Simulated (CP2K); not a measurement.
Consider Pt (slab).

Input

```
&GLOBAL
  PROJECT pt_workfunction
  RUN_TYPE ENERGY_FORCE
  PRINT_LEVEL LOW
&END GLOBAL
&FORCE_EVAL
  METHOD QS
  &DFT
    BASIS_SET_FILE_NAME BASIS_MOLOPT_UZH
    POTENTIAL_FILE_NAME POTENTIAL_UZH
    &MGRID
      CUTOFF 450
      REL_CUTOFF 60
      NGRIDS 5
    &END MGRID
    &QS
      METHOD GPW
      EPS_DEFAULT 1.0E-10
    &END QS
    &KPOINTS
      SCHEME MONKHORST-PACK 10 10 1
      GAMMA_CENTERED T
      SYMMETRY T
      SYMMETRY_BACKEND SPGLIB
    &END KPOINTS
    &SCF
      SCF_GUESS ATOMIC
      EPS_SCF 1.0E-6
      MAX_SCF 100
      ADDED_MOS 36
      CHOLESKY OFF
      EPS_EIGVAL 1.0E-7
      &DIAGONALIZATION ON
        ALGORITHM STANDARD
      &END DIAGONALIZATION
      &MIXING ON
        METHOD BROYDEN_MIXING
        ALPHA 0.2
        BETA 1.5
        NBUFFER 8
      &END MIXING
      &SMEAR ON
        METHOD FERMI_DIRAC
        ELECTRONIC_TEMPERATURE [K] 580.226
      &END SMEAR
    &END SCF
    &XC
      &XC_FUNCTIONAL PBE
      &END XC_FUNCTIONAL
    &END XC
    &PRINT
      &KPOINTS ON
      &END KPOINTS
      &MULLIKEN ON
      &END MULLIKEN
      &MO ON
        ENERGIES T
        OCCUPATION_NUMBERS T
        &EACH
          QS_SCF 0
        &END EACH
        ADD_LAST NUMERIC
      &END MO
      &LOWDIN ON
      &END LOWDIN
      &HIRSHFELD ON
        SHAPE_FUNCTION DENSITY
      &END HIRSHFELD
      &E_DENSITY_CUBE ON
        STRIDE 1
      &END E_DENSITY_CUBE
      &V_HARTREE_CUBE ON
        STRIDE 1
      &END V_HARTREE_CUBE
      &ELF_CUBE ON
        STRIDE 1
      &END ELF_CUBE
    &END PRINT
  &END DFT
  &SUBSYS
    &CELL
      ABC 2.7688887338 2.7688887338 24.7895000000
      ALPHA_BETA_GAMMA 90.0000000000 90.0000000000 90.0000000000
      PERIODIC XYZ
    &END CELL
    &COORD
      Pt  1.3844443669 1.3844443669 7.5000000000
      Pt  0.0000000000 0.0000000000 9.4579000000
      Pt  1.3844443669 1.3844443669 11.4158000000
      Pt  0.0000000000 0.0000000000 13.3737000000
      Pt  1.3844443669 1.3844443669 15.3316000000
      Pt  0.0000000000 0.0000000000 17.2895000000
    &END COORD
    &KIND Pt
      BASIS_SET TZVP-MOLOPT-PBE-GTH-q18
      POTENTIAL GTH-PBE-q18
    &END KIND
    &PRINT
      &ATOMIC_COORDINATES ON
      &END ATOMIC_COORDINATES
      &CELL ON
      &END CELL
    &END PRINT
  &END SUBSYS
  &PRINT
    &FORCES ON
    &END FORCES
  &END PRINT
&END FORCE_EVAL
```

Run with:

```sh
OMP_NUM_THREADS=1 mpirun -n 2 cp2k.psmp -i pt_workfunction.inp -o pt_workfunction.out
```

Method: CP2K 2026.2, Kohn-Sham DFT of a periodic cell, PBE, GTH-PBE with UZH-TZVP basis.

Question: Predict the valence pseudo-density and electron localisation function between the atoms.

Answer: Pt–Pt (2.77 Å): the density is about 0.38 e/Å³ at the midpoint; the ELF is about 0.30 at the midpoint (no shared electron pair shows on this line).

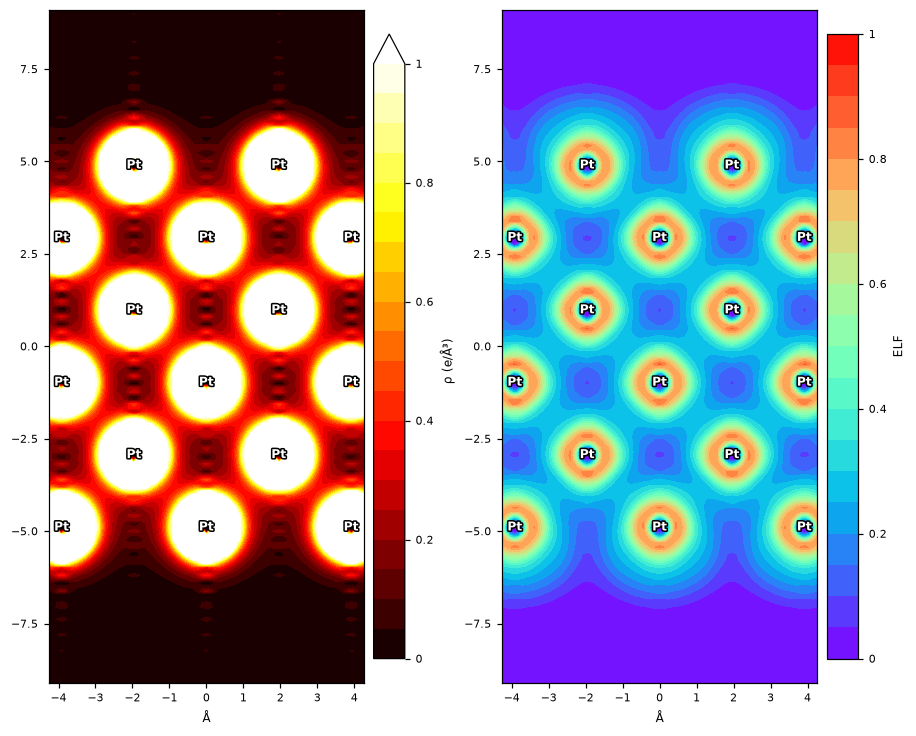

Computed valence pseudo-density and electron localisation function on the (11̄0) plane of the calculation cell, a cut from vacuum to vacuum, in this order. 

In a pseudopotential calculation such maps are meaningful between the atoms, not at the nuclei.

Time and hardware: the CP2K run behind this took 1.9 min of wall time on 2 MPI ranks of Arm Neoverse V1. The host was shared, so the time is rough.
